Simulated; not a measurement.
# Cu₂SnHgSe₄: crystal structure

Cu₂SnHgSe₄ (space group I4̄2m, No. 121); a = 5.815 Å and c = 11.419 Å. The picture shows the structure after relaxing cell and atoms with PBEsol.

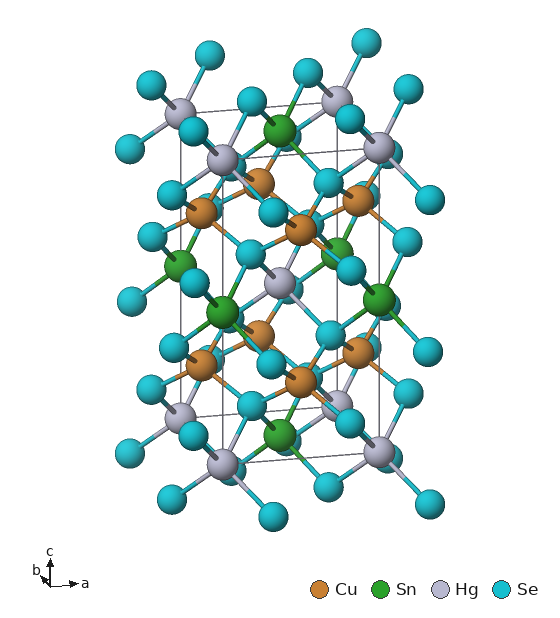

Thin lines mark the conventional cell. Atoms beyond the cell are drawn where they complete the neighbours of those inside.

Each Cu has four Se neighbours, 2.39 Å away, at the corners of a distorted tetrahedron. Around each Sn lie four Se, at the corners of a distorted tetrahedron, 2.60 Å away. Each Hg has four Se neighbours, 2.66 Å away, at the corners of a tetrahedron. The CuSe₄ tetrahedra share corners with one another. No two SnSe₄ tetrahedra have an atom in common. Each Se is bound to two Cu, one Hg and one Sn. The bonds link all atoms into one three-dimensional net.

With 2 formula units in a cell of 386.1 Å³ the density is 6.56 g/cm³.

Run time: 2 min on 4 threads of Arm Neoverse V2, shared host (cell relaxation, PBEsol, Cu2SnHgSe4, 8 atoms, k-mesh 8×8×8, cutoff 420 eV).
